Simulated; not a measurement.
## Electronic structure of MgO in real space

The calculation's input:

```
crystal:
  lattice:
    - [3.2076654646, 0.0, 0.0]
    - [-1.6038327323, 2.7779197791, 0.0]
    - [0.0, 0.0, 11.5870499576]
  atoms:
    - { symbol: Mg, position: [0.3333333333, 0.6666666667, 0.9695925587] }
    - { symbol: Mg, position: [0.0, 0.0, 0.2209429155] }
    - { symbol: Mg, position: [0.0, 0.0, 0.7209429155] }
    - { symbol: Mg, position: [0.6666666667, 0.3333333333, 0.4695925587] }
    - { symbol: O, position: [0.3333333333, 0.6666666667, 0.7799203897] }
    - { symbol: O, position: [0.0, 0.0, 0.5295423161] }
    - { symbol: O, position: [0.0, 0.0, 0.0295423161] }
    - { symbol: O, position: [0.6666666667, 0.3333333333, 0.2799203897] }
basis:
  ecutwfc: 520.0
kpoints:
  mp_grid: { grid: [9, 9, 4] }
hamiltonian:
  xc: pbesol
  pseudopotentials: { kind: paw, paw: { folder: soft_1 } }
scf:
  occupations: { method: gaussian, width: 0.05 }
output:
  forces: true
  stress: true
  eigenvalues: true
  write_density: true
  write_potential: true
  elf: true
  volumetric_format: npy
```

Launched as:

```sh
dft run input.yaml --threads 2 --pin off --max-ram 4096MiB --backend cpu --events-out ev --progress --plain --runs-dir out
```

Below, planes, directions and counts refer to the conventional cell (a = 3.21 Å, b = 3.21 Å, c = 11.59 Å, α = 90.00°, β = 90.00°, γ = 120.00°).

Space group P6₃mc; a point of a scan over the structure, not its minimum; a structure from a database of computed crystals, not necessarily the ambient phase; not relaxed (largest force 0.4 eV/Å); computed pressure about −6 GPa in this cell; PAW files of the earlier set (soft_1).

Computed with DFT PBEsol, scalar-relativistic, plane waves, PAW.

The density is the valence pseudo-density of a PAW calculation; it isn't the true density close to the nuclei.

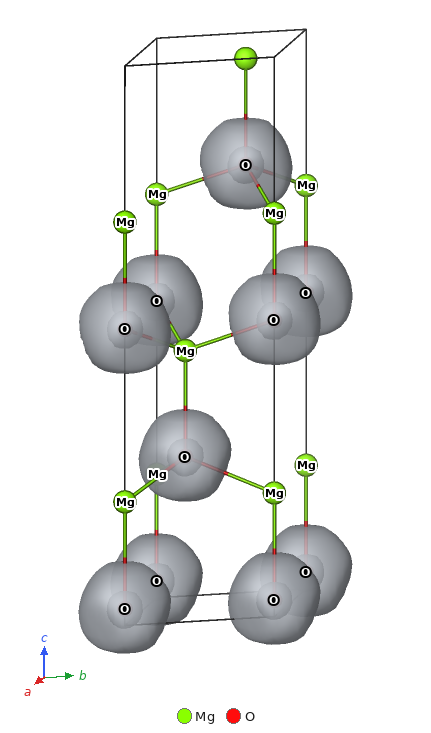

Figure 1. Isosurface of the electron localisation function at 0.7 (grey), seen slightly off an axis. Core shells and regions of very low density are left out. Sticks mark near contacts.

Q: Where are the electrons localised?

A: The ELF exceeds this value in four regions wrapped around O (the valence shell of each), counted in one cell of 8 atoms. Regions shared between cells count once. Along the contacts the grid gives the following. Mg–O (1.97 Å): the ELF peaks at about 0.85 in the valence shell of O, 0.7 Å from its nucleus, and is about 0.40 at the midpoint; a largely ionic contact. Mg–O (2.20 Å): the ELF peaks at about 0.80 in the valence shell of O, 0.7 Å from its nucleus, and is about 0.40 at the midpoint: an ionic contact with no shared pair.

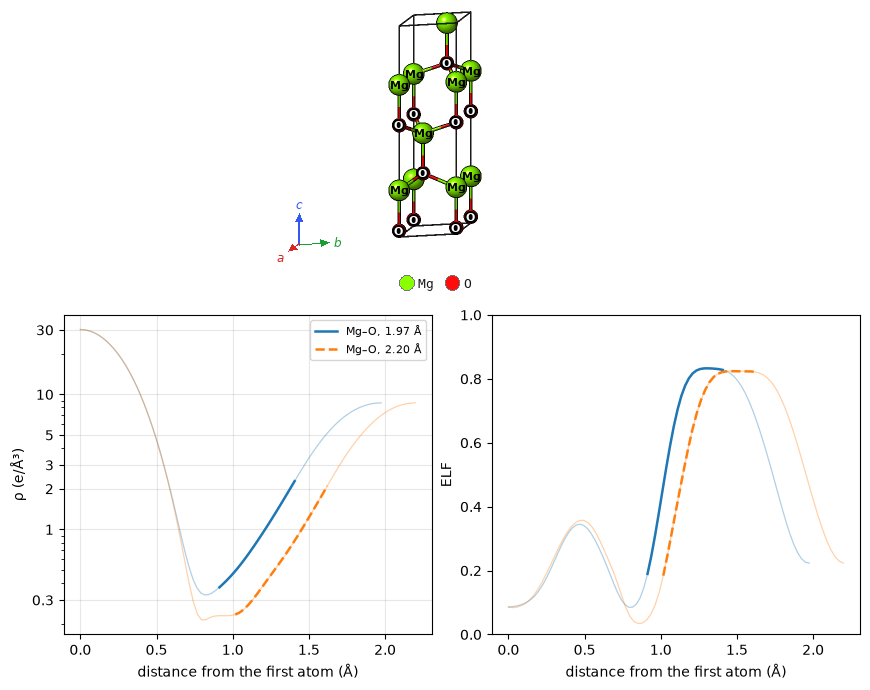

Figure 2. Valence pseudo-density and electron localisation function along straight lines between neighbouring atoms. Thin, pale parts lie inside the atomic spheres. The structure is drawn too.

Q: Compare the contacts.

A: Mg–O (1.97 Å): ρ is about 0.45 e/Å³ halfway; the ELF peaks at about 0.85 in the valence shell of O, 0.7 Å from its nucleus, and is about 0.40 at the midpoint: an ionic contact with no shared pair.
Mg–O (2.20 Å): ρ is about 0.27 e/Å³ halfway; the ELF peaks at about 0.80 in the valence shell of O, 0.7 Å from its nucleus, and is about 0.40 at the midpoint; a closed-shell, largely ionic contact.

Q: Metal or insulator at this level of theory?

A: It is gapped, with a Kohn–Sham gap of 2.9 eV on the k-point mesh, an upper bound to the gap of this method.

Timing: the PBEsol single point behind this (8 atoms in its input) took 20 s (wall time) on 2 threads of Arm Neoverse N1, with a peak memory of 0.42 GiB. The host was shared, so the time is rough. The program was a development build.
